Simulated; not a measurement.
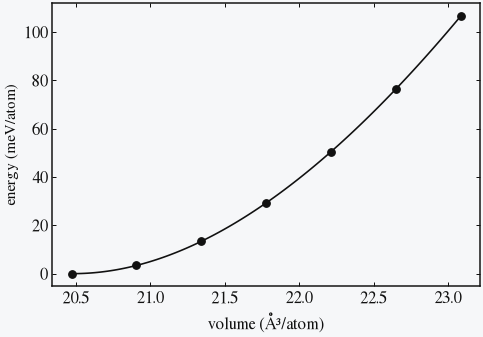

The plot gives the computed energy against volume for TaSeS, space group P3m1 (No. 156).

Structure:
```xyz
3
Lattice="3.4333 0.0000 0.0000 -1.7167 2.9733 0.0000 0.0000 0.0000 6.3999" Properties=species:S:1:pos:R:3 pbc="T T T"
Ta    0.0000    0.0000    0.0678
Se    1.7167    0.9911    4.7610
S     0.0000    1.9822    1.5712
```

Method: all-electron LAPW DFT, no spin polarisation; energies at scaled volumes of the given cell, shape and fractions fixed, counted from the fit's minimum, third-order Birch-Murnaghan fit. Level: LDA.

k mesh 9×9×4; occupations Fermi–Dirac; smearing width 0.05 eV; potentials all electron LAPW, scalar relativistic; program settings basis error eV/atom 0.002.

From this curve and the settings, what does the calculation give for the pressure at the same points?

The pressure falls from 0.07 GPa at volume 20.47 Å³/atom to −11.80 GPa at 23.08 Å³/atom.

```
volume (Å³/atom)  pressure (GPa)
           20.47            0.07
           20.91           -2.49
           21.34           -4.79
           21.78           -6.84
           22.21           -8.69
           22.65          -10.33
           23.08          -11.80
```

Caveats: the fit and the printed pressures don't fully agree, or the minimum lies near the end of the range; shape and atomic fractions are frozen while scaling, which makes layered, chain and framework solids too stiff.

The LDA equation of state behind this (3 atoms in its input) took 2.6 min of wall time on 2 threads of Arm Neoverse V2. The host was shared, and the program was a development build.
